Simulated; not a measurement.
# Run report: BH3O3, single-point calculation

- system: BH3O3
- method: RHF-CCSD(T), frozen core/def2-TZVPP

The geometry comes from this level: PBE0-D4/def2-TZVP.

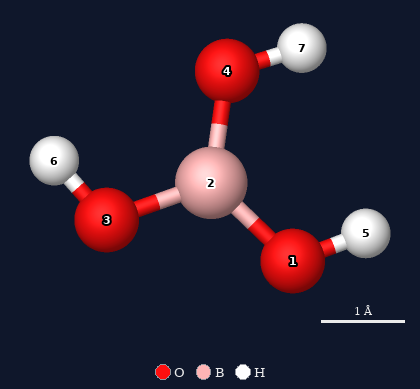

**Figure 1.** The structure (ball-and-stick view, seen on its broad side; atoms are numbered from 1 in the order of the input). Bond lengths as drawn: B–O 1.36 to 1.38 Å and H–O 0.96 Å.

Summary:

```csv
quantity,value
outcome,converged
total energy,−6861.5814 eV
mean-field energy,−6838.3890 eV
CCSD correlation,−22.4125 eV
(T) correction,−0.7799 eV
T1 diagnostic,0.012
SCF solution under orbital rotations,stable
hardware,"2 threads of Intel Xeon @ 2.50GHz, 15 GiB of memory available, shared host"
wall time,33 s (CPU time 63 s)
peak memory,1.5 GiB
```

Input:
```yaml
crystal:
  periodic: [false, false, false]
  atoms:
    - {symbol: O, position_ang: [-1.108769, 0.801529, 0.327737]}
    - {symbol: B, position_ang: [-0.011469, -0.007200, 0.228516]}
    - {symbol: O, position_ang: [0.505770, -0.472429, 1.397189]}
    - {symbol: O, position_ang: [0.597873, -0.378777, -0.948272]}
    - {symbol: H, position_ang: [-1.459597, 1.119642, -0.503520]}
    - {symbol: H, position_ang: [1.270975, -1.031007, 1.247726]}
    - {symbol: H, position_ang: [0.205216, -0.031756, -1.749376]}
basis:
  gaussian: {orbitals: def2-TZVPP}
correlation: {method: ccsd_t}
```

Launched with:
```bash
dft run in.yaml --threads 2 --pin off --events-out ev --progress --plain --max-ram 4352MiB
```

What the program printed:
```
Functional definition: HF
  name "HF"
  cite "Fock, Z. Phys. 61, 126 (1930) doi:10.1007/BF01340294"
  parent pbe
  exchange = exact_x
  correlation = 0
1052 factors; integrals over basis functions are off by at most 7.6e-4 eV
mean field evaluation 1: about -6833.8415 eV, gradient 5.2e1 eV
mean field evaluation 2: about -6833.8435 eV, gradient 5.2e1 eV
mean field evaluation 4: about -6838.3631 eV, gradient 2.7e0 eV
mean field evaluation 8: about -6838.3890 eV, gradient 1.2e-4 eV
mean field evaluation 16: about -6838.3880 eV, gradient 5.5e-1 eV
mean field -6838.38900506 eV, -251.3061607094 hartree, gradient 1.3e-6 eV, S^2 0.000000; 0 other end points of the search recorded, 0 dependent functions left out
4 core orbitals not correlated: weight in the atoms' cores, before any rotation towards them, 1.000 or more for the frozen orbitals, at most 0.000 for the correlated occupied ones
reference -6838.38900506 eV, -251.3061607094 hartree; 12, 12 occupied and 150, 150 virtual orbitals, 1052 factors
second order -22.15168180 eV of doubles, -0.00000000 eV of singles
cycle   1  -21.89933364 eV  change    2.5e-1 eV  update   8.7e-2
cycle   2  -22.33069352 eV  change   -4.3e-1 eV  update   2.3e-2
cycle   3  -22.42751543 eV  change   -9.7e-2 eV  update   1.2e-2
cycle   4  -22.41287681 eV  change    1.5e-2 eV  update   2.4e-3
cycle   5  -22.41227914 eV  change    6.0e-4 eV  update   1.0e-3
cycle   6  -22.41270539 eV  change   -4.3e-4 eV  update   2.7e-4
cycle   7  -22.41254556 eV  change    1.6e-4 eV  update   8.8e-5
cycle   8  -22.41248560 eV  change    6.0e-5 eV  update   2.3e-5
cycle   9  -22.41248019 eV  change    5.4e-6 eV  update   7.3e-6
```

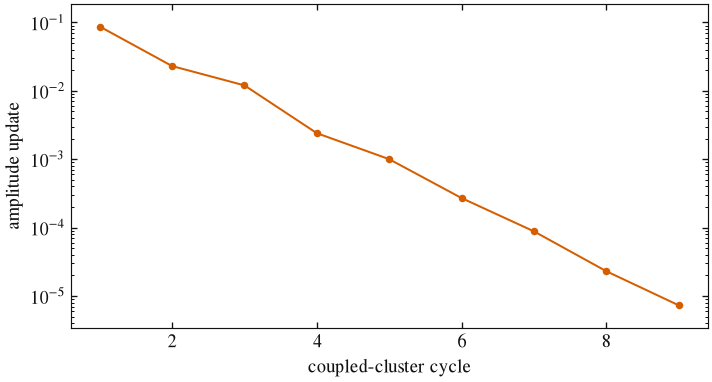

**Figure 2.** Convergence of the coupled-cluster equations: amplitude update against the coupled-cluster cycle. The residual falls at every step.

```
perturbative correction -0.77988083 eV, -0.0286600918 hartree
Total energy: -6861.58136607 eV, -252.1584642563 hartree
```
